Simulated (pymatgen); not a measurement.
# Indexing a cubic powder pattern

The plot shows the powder lines of a cubic crystal, for Cu Kα radiation (1.5418 Å). The first six lines stand at 2θ = 14.89°, 24.43°, 28.74°, 30.04°, 34.83° and 43.00°. What is the lattice, and how long is the edge of its cell?

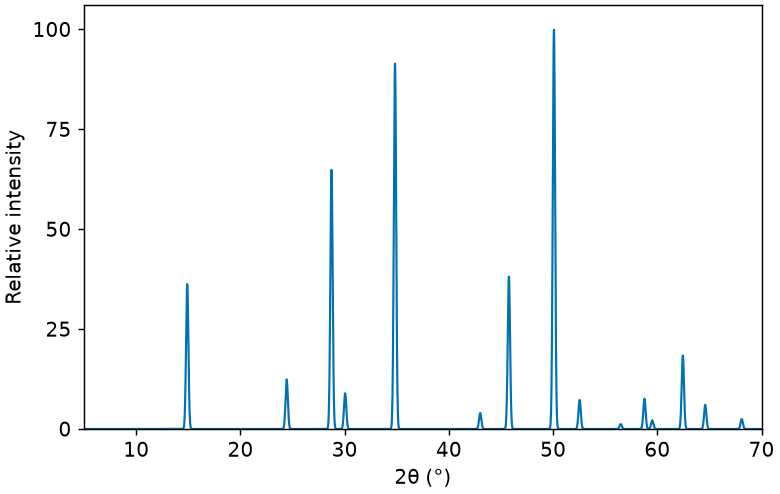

**Answer.**

For a cubic cell sin² θ = λ²(h² + k² + l²)/(4a²), so the values of sin² θ stand to each other as sums of three squares. Divided by the first they become whole only when multiplied by 3:

| 2θ (°) | sin² θ | ratio to the first | × 3 | hkl | a (Å) |
| --- | --- | --- | --- | --- | --- |
| 14.89 | 0.01679 | 1.000 | 3 | 111 | 10.305 |
| 24.43 | 0.04477 | 2.666 | 8 | 220 | 10.306 |
| 28.74 | 0.06159 | 3.669 | 11 | 311 | 10.302 |
| 30.04 | 0.06716 | 4.000 | 12 | 222 | 10.305 |
| 34.83 | 0.08957 | 5.335 | 16 | 400 | 10.303 |
| 43.00 | 0.13432 | 8.000 | 24 | 422 | 10.305 |

The sums 3, 8, 11, 12, 16, 24 belong to indices that are all even or all odd ((111), (220), (311), (222), (400), (422)), which marks a face-centred lattice. Each line then gives a = λ√(h² + k² + l²)/(2 sin θ); the mean is 10.304 Å. The pattern is a simulation for CuRh₂Se₄, whose cell in it measures 10.304 Å. Lines under 0.5 % of the strongest are left out.

Cost of the run (pymatgen, X-ray powder pattern, CuRh2Se4): 1.5 s of wall time on 1 thread of Arm Neoverse V2, shared host.
